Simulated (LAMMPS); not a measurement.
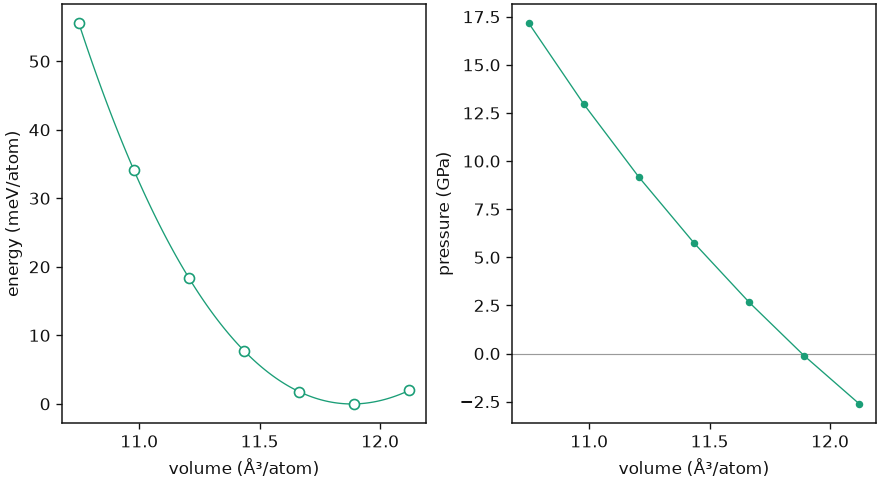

The picture above shows the energy and pressure against volume for Cu, space group P6_3/mmc (No. 194).

Cell as given: a = 2.534 Å, b = 2.534 Å, c = 4.113 Å, α = 90.00°, β = 90.00°, γ = 120.00°; 2 atoms.

Method: interatomic potential or force field; energies at scaled volumes of the given cell, shape and fractions fixed unless a setting frees them, counted from the fit's minimum, third-order Birch-Murnaghan fit (LAMMPS 22 Jul 2025 update 4).

```csv
setting,value
method,MEAM
potentials,Cu.meam
```

What equilibrium volume and bulk modulus follow from the curve?

Answer. A third-order Birch–Murnaghan fit gives V0 = 11.88 Å³/atom, B0 = 138 GPa and B′ = 4.3.

Read off the course of the pressure.

Answer. It falls from 17.16 GPa at volume 10.75 Å³/atom to −2.62 GPa at 12.12 Å³/atom, and changes sign near 11.88 Å³/atom.

Limits of the calculation: shape and atomic fractions are frozen while scaling, which makes layered, chain and framework solids too stiff.

Timing: the LAMMPS run behind this took 0.09 s of wall time on one thread of Arm Neoverse V1. Command: `lmp -in in.lammps -log none -nocite`. The host was shared with other jobs.
